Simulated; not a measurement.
## Hf$_{20}$N$_{19}$O$_{8}$: single-point calculation (part 1 of 3)

The run: single-point calculation of Hf$_{20}$N$_{19}$O$_{8}$ (defect cell, 47 atoms in the cell). Method and program: DFT PBE, scalar-relativistic, plane waves, PAW, spin-polarised.

The structure derives from a Materials Project entry.

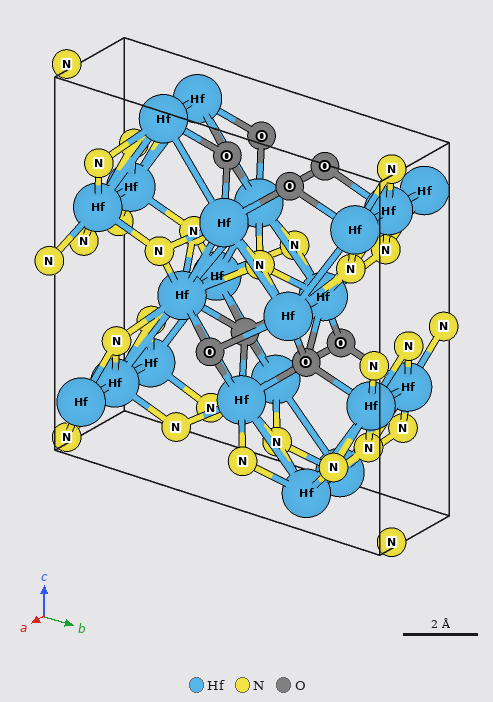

Fig. 1: The input geometry (ball-and-stick view of the cell of the calculation, seen slightly off an axis). An atom can appear more than once, as a periodic image.

Key numbers:

```json
{"quantity": "outcome", "value": "converged"}
{"quantity": "electrons treated", "value": "663"}
{"quantity": "free energy", "value": "−326336.1130 eV"}
{"quantity": "Fermi energy", "value": "19.884 eV"}
{"quantity": "gap on the k-point mesh", "value": "none (metallic)"}
{"quantity": "net moment of the cell", "value": "0.00 μB"}
{"quantity": "integrated absolute moment", "value": "0.00 μB"}
{"quantity": "largest force (length of the vector)", "value": "0.044 eV/Å"}
{"quantity": "hardware", "value": "4 threads of Intel Xeon @ 2.50GHz (Skylake/Cascade Lake), 32 GiB of memory available, shared host"}
{"quantity": "wall time", "value": "4.2 min (CPU time 16 min)"}
{"quantity": "peak memory", "value": "4.3 GiB"}
```

Warnings of the run: some starting moments were not kept. Spin–orbit coupling is left out, which matters for Hf. The k-point mesh is coarse for a cell of this size, so the results may not be converged.

Input:
```yaml
crystal:
  lattice:
    - [0.0, -6.138284, 0.0]
    - [2.680269, 1.534571, 8.822701]
    - [-10.359552, 0.0, 0.0]
  atoms:
    - { symbol: Hf, position: [0.0158076584, 0.0840792761, 0.1542681692], spin: 0.2 }
    - { symbol: Hf, position: [0.2698943964, 0.0776171671, 0.6499326543] }
    - { symbol: Hf, position: [0.5276706265, 0.0831847437, 0.1539624748], spin: 0.2 }
    - { symbol: Hf, position: [0.7710241345, 0.0828428378, 0.6501445617] }
    - { symbol: Hf, position: [0.1752686773, 0.7010252443, 0.0504659658] }
    - { symbol: Hf, position: [0.425346915, 0.7029974221, 0.5491543773] }
    - { symbol: Hf, position: [0.6764503574, 0.704738721, 0.0487860466] }
    - { symbol: Hf, position: [0.9268948894, 0.7023498683, 0.5487132484] }
    - { symbol: Hf, position: [0.0749442628, 0.3000449584, 0.4536259001] }
    - { symbol: Hf, position: [0.3237209774, 0.2942077005, 0.9532045448] }
    - { symbol: Hf, position: [0.5746093264, 0.3002971216, 0.4543988776] }
    - { symbol: Hf, position: [0.8246008763, 0.2965607115, 0.9532689345] }
    - { symbol: Hf, position: [0.2304663977, 0.9208792232, 0.3472758025] }
    - { symbol: Hf, position: [0.4851758919, 0.9165057724, 0.8459859365], spin: 0.2 }
    - { symbol: Hf, position: [0.7293121323, 0.9151401797, 0.3477887186] }
    - { symbol: Hf, position: [0.9731121699, 0.9176576293, 0.8459131805], spin: 0.2 }
    - { symbol: Hf, position: [0.1230337035, 0.4920239156, 0.2356646694] }
    - { symbol: Hf, position: [0.3735272452, 0.4933872683, 0.7352207219] }
    - { symbol: Hf, position: [0.623486074, 0.493568996, 0.2339144151] }
    - { symbol: Hf, position: [0.8741155757, 0.493500209, 0.7356419259] }
    - { symbol: "N", position: [0.4963210073, 0.9811534484, 0.5021627227] }
    - { symbol: "N", position: [0.7455836875, 0.9818744873, 0.0030089274] }
    - { symbol: "N", position: [0.9949465303, 0.9816648756, 0.5019100587] }
    - { symbol: "N", position: [0.0358738524, 0.1429992389, 0.8131868664] }
    - { symbol: "N", position: [0.5356733691, 0.143536694, 0.8133787545] }
    - { symbol: "N", position: [0.2872358848, 0.144283933, 0.3128972751] }
    - { symbol: "N", position: [0.7859291568, 0.1438396951, 0.3104407009] }
    - { symbol: "N", position: [0.2120917108, 0.8499525262, 0.6939465958] }
    - { symbol: "N", position: [0.7127063528, 0.8496161279, 0.6951615546] }
    - { symbol: "N", position: [0.4607624089, 0.8499125088, 0.1895791097] }
    - { symbol: "N", position: [0.9649673868, 0.8500616841, 0.189374314] }
    - { symbol: "N", position: [0.1383924756, 0.5533704507, 0.613838957] }
    - { symbol: "N", position: [0.6390100028, 0.5539344223, 0.6146442505] }
    - { symbol: "N", position: [0.3892061913, 0.5532942765, 0.1142934352] }
    - { symbol: "N", position: [0.8878826899, 0.5535859328, 0.1142628881] }
    - { symbol: "N", position: [0.0707470266, 0.2810803726, 0.0948685645] }
    - { symbol: "N", position: [0.3210717623, 0.2827161531, 0.5958391386] }
    - { symbol: "N", position: [0.5703977507, 0.2812736261, 0.0959720468] }
    - { symbol: "N", position: [0.8207486016, 0.2834162049, 0.5945205326] }
    - { symbol: O, position: [0.1763280085, 0.7046713563, 0.398786135] }
    - { symbol: O, position: [0.4232662611, 0.7077771415, 0.899260158] }
    - { symbol: O, position: [0.6763834354, 0.7044231954, 0.3992489973] }
    - { symbol: O, position: [0.9305141375, 0.7075955498, 0.8991107683] }
    - { symbol: O, position: [0.1116061732, 0.4460184027, 0.8742366301] }
    - { symbol: O, position: [0.612646636, 0.4480556117, 0.8747227018] }
    - { symbol: O, position: [0.3631863145, 0.4489347795, 0.3758549456] }
    - { symbol: O, position: [0.8613569368, 0.4477913735, 0.3749941421] }
magnetization:
  spin_polarized: true
basis:
  ecutwfc: 420
  fft_grid_basis: typed
kpoints:
  mp_grid: { grid: [2, 2, 1] }
hamiltonian:
  xc: pbe
  pseudopotentials: { kind: paw }
scf:
  occupations: { method: gaussian, width: 0.05 }
output:
  forces: true
  stress: false
  eigenvalues: true
  bader: true
  write_density: true
  volumetric_format: npy
  populations: true
```

Launched with:
```bash
dft run input.yaml --threads 4 --pin off --max-ram 10240MiB --backend cpu --events-out ev --progress --plain --runs-dir out
```

The program's output:
```
Engine: dft, x86_64-unknown-linux-gnu
Pseudopotentials: kind: paw
Pseudopotential: Hf, paw, valence charge 26, recommended cutoff 420 eV (normal), Hf.paw
Pseudopotential: N, paw, valence charge 5, recommended cutoff 420 eV (normal), N.paw
Pseudopotential: O, paw, valence charge 6, recommended cutoff 420 eV (normal), O.paw
Functional definition: PBE
  parameter kappa = 0.804
  parameter beta = 0.06672455060314922
  exchange = pbe_x(kappa = kappa, mu = beta*pi^2/3)
  correlation = pbe_c(beta = beta)
Crystal: 47 atoms, lattice volume = 561.034 Å³
Basis set: ecut = 420 eV, 10957 PW (Γ), exchange–correlation on 90×128×144 points (8 copies of the dense FFT grid, shifted against one another)
Bands: 399, of which v1, the nominal top of the filled ones, is band 332 counted from 1 (331 counted from 0)
Symmetry: 1 space group operations
Space group: P1 (ITA 1), of the structure as read, at distance tolerance 8.2e-5 Å
Magnetic group: BNS 1.1 (UNI 1), of the structure as read, at distance tolerance 8.2e-5 Å
k-points: 4
Non-local potential: Hf, projectors of the file, l = 0: 3, l = 1: 2, l = 2: 2, l = 3: 3
Non-local potential: N, projectors of the file, l = 0: 2, l = 1: 2, l = 2: 1
Non-local potential: O, projectors of the file, l = 0: 2, l = 1: 2, l = 2: 1
PAW form: soft (Blöchl's): semilocal exchange-correlation on the pseudo side does not see the compensation charge
PAW one-centre angular grid: Hf, 590 points (default); XC on 64 Gauss nodes
PAW one-centre angular grid: N, 110 points (default); XC on 64 Gauss nodes
PAW one-centre angular grid: O, 110 points (default); XC on 64 Gauss nodes
Initial density: superposition of atomic densities (chi_scale 0.1, normalization cell, long waves kept (reshape's long-wave potential 1.00 eV rms))
Starting moments: Σ|m| = 0.8 μB on 4 of 47 sites
Initial wavefunctions: pseudopotential atomic-orbital guess
Functional: x = pbe(κ = 0.804, μ = 0.2195149727645171), c = pbe(β = 0.06672455060314922)
SCF iter   1: F=—  HF=-326376.850124 eV  |F-HF|=—  |Δ(HF+E_count)|=         —  Δρ=7.73e-2 (↑7.69e-2 ↓7.73e-2)  dr2=3.77e2  dr2_m=1.30e-2  M=0.177 μB ∫|m|=0.242 μB  β_m=0.30  ethr=3.10e-3  ⟨swp⟩=5.0  Hψ=9360  notcnv=0  defer=254
Mixer restart at iter 1: flushing history
preconditioner: auto → Kerker (q_TF=auto, 2.805 Å⁻¹)  [metal: Δε(μ)=0.011 eV  Ē_g=18.028 eV  σ=0.050 eV  W_gap=0.12  n_scr=222 (ndim 8)  ℏωp=39.1 eV  f_vac=0.000  D(μ)=26.35/eV (n_scr^D=240)]
spin=Collinear: Kerker preconditioning applied to the charge; magnetization (m = ρ↑ − ρ↓) channel mixes plain (no charge-response kernel on spin).
SCF iter   2: F=—  HF=-326354.690481 eV  |F-HF|=—  |Δ(HF+E_count)|=    2.22e1  Δρ=3.16e-2 (↑3.10e-2 ↓3.16e-2)  dr2=1.03e2  dr2_m=5.92e-3  M=0.213 μB ∫|m|=0.255 μB  β_m=0.37  ethr=3.10e-3  ⟨swp⟩=2.0  Hψ=5762  notcnv=0  defer=462
SCF iter   3: F=—  HF=-326347.465567 eV  |F-HF|=—  |Δ(HF+E_count)|=    7.22e0  Δρ=2.03e-2 (↑1.98e-2 ↓2.03e-2)  dr2=6.14e1  dr2_m=2.42e-3  M=0.126 μB ∫|m|=0.168 μB  β_m=0.48  ethr=3.10e-3  ⟨swp⟩=2.0  Hψ=3716  notcnv=0  defer=492
SCF iter   4: F=—  HF=-326339.514242 eV  |F-HF|=—  |Δ(HF+E_count)|=    7.95e0  Δρ=1.01e-2 (↑1.00e-2 ↓1.01e-2)  dr2=2.12e1  dr2_m=2.40e-4  M=0.001 μB ∫|m|=0.041 μB  β_m=0.57  ethr=3.10e-3  ⟨swp⟩=2.0  Hψ=3822  notcnv=0  defer=492
SCF iter   5: F=—  HF=-326336.436778 eV  |F-HF|=—  |Δ(HF+E_count)|=    3.08e0  Δρ=7.78e-3 (↑7.75e-3 ↓7.78e-3)  dr2=4.01e0  dr2_m=3.55e-4  M=-0.001 μB ∫|m|=0.026 μB  β_m=0.64  ethr=3.10e-3  ⟨swp⟩=2.2  Hψ=3735  notcnv=0  defer=492
SCF iter   6: F=—  HF=-326336.428745 eV  |F-HF|=—  |Δ(HF+E_count)|=   8.03e-3  Δρ=4.53e-3 (↑4.53e-3 ↓4.53e-3)  dr2=1.56e0  dr2_m=2.13e-5  M=-0.002 μB ∫|m|=0.016 μB  β_m=0.70  ethr=6.05e-4  ⟨swp⟩=2.2  Hψ=3484  notcnv=0  defer=488
SCF iter   7: F=—  HF=-326336.173251 eV  |F-HF|=—  |Δ(HF+E_count)|=   2.55e-1  Δρ=2.12e-3 (↑2.12e-3 ↓2.10e-3)  dr2=5.13e-1  dr2_m=1.80e-5  M=0.005 μB ∫|m|=0.009 μB  β_m=0.72  ethr=2.35e-4  ⟨swp⟩=2.0  Hψ=4816  notcnv=0  defer=488
SCF iter   8: F=—  HF=-326336.117121 eV  |F-HF|=—  |Δ(HF+E_count)|=   5.61e-2  Δρ=1.34e-3 (↑1.34e-3 ↓1.34e-3)  dr2=1.16e-1  dr2_m=1.41e-6  M=0.004 μB ∫|m|=0.007 μB  β_m=0.67  ethr=7.73e-5  ⟨swp⟩=2.0  Hψ=5874  notcnv=0  defer=488
SCF iter   9: F=—  HF=-326336.115521 eV  |F-HF|=—  |Δ(HF+E_count)|=   1.60e-3  Δρ=7.36e-4 (↑7.36e-4 ↓7.32e-4)  dr2=2.89e-2  dr2_m=9.12e-7  M=0.002 μB ∫|m|=0.005 μB  β_m=0.84  ethr=1.75e-5  ⟨swp⟩=2.0  Hψ=5068  notcnv=0  defer=488
SCF iter  10: F=—  HF=-326336.113538 eV  |F-HF|=—  |Δ(HF+E_count)|=   1.98e-3  Δρ=2.95e-4 (↑2.94e-4 ↓2.95e-4)  dr2=2.60e-3  dr2_m=3.42e-7  M=0.002 μB ∫|m|=0.003 μB  β_m=0.78  ethr=4.36e-6  ⟨swp⟩=2.8  Hψ=6026  notcnv=0  defer=480
SCF iter  11: F=—  HF=-326336.113316 eV  |F-HF|=—  |Δ(HF+E_count)|=   2.22e-4  Δρ=1.68e-4 (↑1.68e-4 ↓1.68e-4)  dr2=1.30e-3  dr2_m=5.61e-8  M=0.002 μB ∫|m|=0.002 μB  β_m=0.71  ethr=3.92e-7  ⟨swp⟩=2.0  Hψ=5862  notcnv=0  defer=480
SCF iter  12: F=—  HF=-326336.113112 eV  |F-HF|=—  |Δ(HF+E_count)|=   2.04e-4  Δρ=9.24e-5 (↑9.23e-5 ↓9.24e-5)  dr2=4.83e-4  dr2_m=2.18e-8  M=0.001 μB ∫|m|=0.002 μB  β_m=0.75  ethr=1.96e-7  ⟨swp⟩=2.0  Hψ=5812  notcnv=0  defer=480
SCF iter  13: F=—  HF=-326336.113071 eV  |F-HF|=—  |Δ(HF+E_count)|=   4.17e-5  Δρ=5.87e-5 (↑5.87e-5 ↓5.87e-5)  dr2=1.85e-4  dr2_m=4.75e-9  M=0.001 μB ∫|m|=0.001 μB  β_m=0.69  ethr=7.28e-8  ⟨swp⟩=2.0  Hψ=5702  notcnv=0  defer=480
SCF iter  14: F=—  HF=-326336.113040 eV  |F-HF|=—  |Δ(HF+E_count)|=   3.10e-5  Δρ=2.52e-5 (↑2.52e-5 ↓2.50e-5)  dr2=4.10e-5  dr2_m=3.14e-9  M=0.001 μB ∫|m|=0.001 μB  β_m=0.69  ethr=2.78e-8  ⟨swp⟩=2.0  Hψ=5178  notcnv=0  defer=480
SCF iter  15: F=—  HF=-326336.113013 eV  |F-HF|=—  |Δ(HF+E_count)|=   2.65e-5  Δρ=1.56e-5 (↑1.56e-5 ↓1.54e-5)  dr2=1.32e-5  dr2_m=6.99e-10  M=0.001 μB ∫|m|=0.001 μB  β_m=0.69  ethr=6.18e-9  ⟨swp⟩=2.0  Hψ=5714  notcnv=0  defer=480
SCF iter  16: F=—  HF=-326336.113012 eV  |F-HF|=—  |Δ(HF+E_count)|=   1.48e-6  Δρ=6.96e-6 (↑6.96e-6 ↓6.93e-6)  dr2=3.63e-6  dr2_m=2.44e-10  M=0.001 μB ∫|m|=0.001 μB  β_m=0.77  ethr=1.99e-9  ⟨swp⟩=2.0  Hψ=5714  notcnv=0  defer=480
SCF iter  17: F=—  HF=-326336.113011 eV  |F-HF|=—  |Δ(HF+E_count)|=   3.52e-7  Δρ=4.26e-6 (↑4.25e-6 ↓4.26e-6)  dr2=8.87e-7  dr2_m=9.87e-11  M=0.001 μB ∫|m|=0.001 μB  β_m=0.72  ethr=5.47e-10  ⟨swp⟩=2.0  Hψ=5718  notcnv=0  defer=480
SCF iter  18: F=—  HF=-326336.113011 eV  |F-HF|=—  |Δ(HF+E_count)|=   2.39e-8  Δρ=2.66e-6 (↑2.66e-6 ↓2.64e-6)  dr2=5.44e-7  dr2_m=6.92e-11  M=0.001 μB ∫|m|=0.001 μB  β_m=0.66  ethr=1.34e-10  ⟨swp⟩=2.0  Hψ=5806  notcnv=0  defer=480
SCF iter  19: F=—  HF=-326336.113011 eV  |F-HF|=—  |Δ(HF+E_count)|=   7.23e-8  Δρ=1.26e-6 (↑1.25e-6 ↓1.26e-6)  dr2=1.45e-7  dr2_m=3.63e-11  M=0.001 μB ∫|m|=0.001 μB  β_m=0.81  ethr=8.21e-11  ⟨swp⟩=2.0  Hψ=5108  notcnv=0  defer=480
SCF iter  20: F=-326336.113011 eV  HF=-326336.113011 eV  |F-HF|=5.62e-8  |Δ(HF+E_count)|=   3.61e-9  Δρ=9.21e-7 (↑8.78e-7 ↓9.21e-7)  dr2=4.49e-8  dr2_m=2.74e-11  M=0.000 μB ∫|m|=0.001 μB  ethr=1.51e-11  ⟨swp⟩=11.9  Hψ=15506  notcnv=0
SCF 1 converged in 20 iterations: F = -326336.113011 eV  dr2 = 4.49e-8
  greatest PAW one-centre occupation: 0.999 electrons in one spin orbital (limit 2), on the Hf atom at site 19 (counted from 0), in its partial waves of l = 0
```

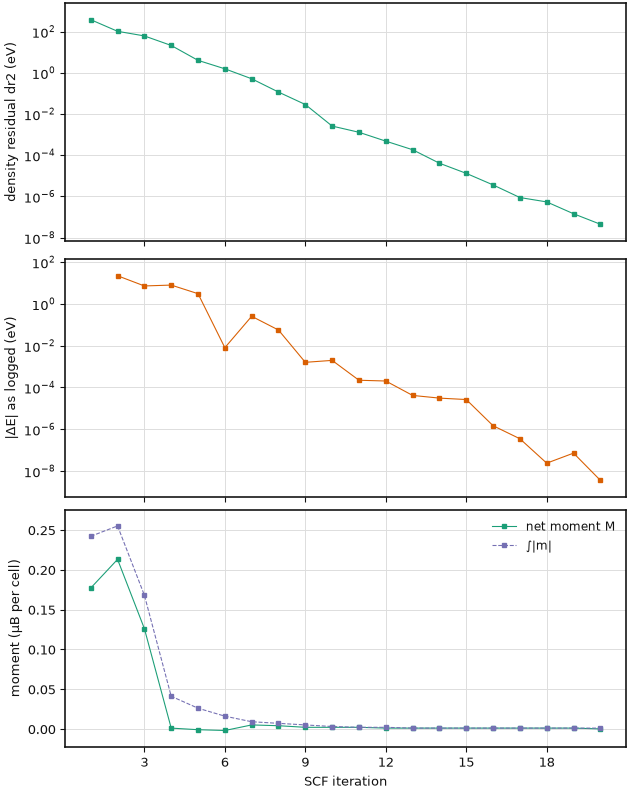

Fig. 2: Convergence of the self-consistent field: density residual dr2, size of the energy change and magnetic moment against the SCF iteration. The residual falls at every step. The net moment goes from 0.2 to 0.0 μB per cell, and ∫|m| falls to zero.

```
WARN: the starting moments were not kept: the SCF closed with an absolute magnetisation of 5.5e-4 μB, where they sum to 0.8 μB in size (4 sites). That is at most 0.1 of that sum. Measured as dr2_m measures the in/out step, that magnetisation stands 7.9e-9 eV from none, at or under the dr2_threshold of 1.0e-7 eV: it is no larger than a step whose dr2_m would equal this threshold. The system may hold no moment; this SCF shows only that its start led to no more than that. To try another start: raise the starting moments (crystal.atoms[].spin, magnetization.per_species, magnetization.initial_magnetization, or on a non-collinear deck that types none of these the spinor_matrix: blocks that start its atoms; where the total moment is fixed, keep their sum and leave initial_magnetization as it is; typed ones take the place of any that the run laid by itself, positive ones on a crystal's lanthanoids without a Hubbard term where scf.initial_density.shell_occupations: [] is typed) or, if the notice of its spin-set hold's release reads "site moments contracting" or "site moments show no strong build", lengthen the hold (scf.mixing.spin_hold: { on: { confirm: 4 } }). Each may lead to a state that holds a moment. A second SCF, from the converged charge density, with the starting moments and any scf.initial_density.shell_occupations laid on it anew, would have followed, and was not run: the deck does not ask for one (magnetization.retry_lost_moments is false, the default). To let it run, set magnetization.retry_lost_moments: true and run the deck again, where that key's refused combinations let it; where memory then withholds it, that run's warning says so.
SCF converged after 20 iterations
Magnetization: 0.0005 μB (331.5002 up, 331.4998 down)
Absolute magnetization: 0.0006 μB (∫|ρ↑−ρ↓|, with the PAW one-centre terms)
Spin contamination: 0.0000 ħ² per cell (⟨S²⟩ above its minimum at these occupations)
Per-site moments (μB) at R_I (Å): [(3.0216470633875577e-5, 0.858301481010307), (2.742017812083981e-6, 0.8756979231745804), (2.996496069312272e-5, 0.85903415157734), (3.3416530482505333e-6, 0.8625201686956369), (4.108847940421921e-6, 0.903756668006178), (4.871363992821155e-7, 0.9023398409206511), (4.066034780915893e-6, 0.9081689058579886), (-1.671470213211225e-6, 0.9004877853856224), (2.738167522237027e-6, 0.888523355794668), (6.801700889316418e-7, 0.8867133101477994), (2.790645039949671e-6, 0.8870578638616893), (4.280647427319539e-6, 0.8894268000283118), (1.1267490473269847e-6, 0.89682568802103), (1.4994982053886198e-5, 0.875955343562918), (6.786498631669114e-6, 0.8906158154948667), (1.249536096596462e-5, 0.8745685243112526), (2.2746775523060363e-6, 0.8515377894079809), (4.1022061870724145e-6, 0.8481715372044384), (2.352578243328937e-6, 0.8501724046166045), (3.1006562026418053e-6, 0.8497392303203988), (-1.1555288107641585e-6, 0.8949988720088186), (-5.135297495008529e-6, 0.8918518136500311), (-1.234995061084119e-6, 0.8935452518626591), (1.4264009498760324e-6, 0.9078228324899866), (6.117077592710685e-7, 0.9139526309223783), (1.0726258089095555e-5, 0.9034499285566898), (5.349035199385686e-6, 0.8885650017091716), (5.777970621405614e-6, 0.9003749832470269), (5.664476960365896e-6, 0.8745685243112526), (-9.05139066494896e-7, 0.9031468095581219), (2.8393364072728763e-7, 0.9032502506281511), (2.317603415796521e-6, 0.8889201884237397), (2.1022337516452596e-6, 0.8884412398273824), (-7.598717950046616e-7, 0.8823812284442503), (7.802393721506775e-8, 0.8832675223011149), (5.86399222473408e-7, 0.8515377894079809), (8.04944428290682e-7, 0.8481715372044384), (-6.44167008987584e-8, 0.8501724046166045), (7.706590580991902e-6, 0.8497392303203988), (3.6213659790097076e-8, 0.9004877853856224), (4.783993192905261e-7, 0.8875906008242185), (3.7553334306458438e-6, 0.8906158154948667), (1.2805686283010973e-6, 0.8923509626679659), (8.589452281817164e-7, 0.9188183450155953), (-5.571716270652259e-7, 0.9186321584844395), (1.8427527373412303e-6, 0.9200582754884618), (2.1873494681498855e-6, 0.9185466395141079)]
Free energy (F): -326336.113011 eV
Harris-Foulkes:  -326336.113011 eV  (|F-HF|=5.62e-8)
Internal energy: -326336.096302 eV  (E = F + TS)
E sigma→0 (E₀):  -326336.104656 eV
Entropy (-TS):   -0.016710 eV (-0.356 meV/atom)
Fermi energy:    19.883985 eV
--- Per-component energies (eV) ---
  E_band       = 1663.733807
  E_kinetic    = 12343.963854
  E_local      = -106966.263771  (includes V_loc(G=0)·N_el)
  E_nonlocal   = -23619.603176
  E_hartree    = 49813.141655
  E_xc         = -7746.026778
  E_vxc        = -7548.002961  (∫ρ·V_xc dr)
  E_paw        = -142229.918860  (= ΣΔE_a)
  E_vpaw       = 27827.327763  (= ΣTr[D̂ρ^β])
  E_aug_tail   = 0.021390  (compensation charges beyond the density's cutoff)
  E_ewald      = -107931.410614
  E_smearing   = -0.016710  (= −TS)
  E_closure    = -0.000000  (closes the sum)
  Σ components = -326336.113011   (vs F -326336.113011, Δ=0.00e0)
```
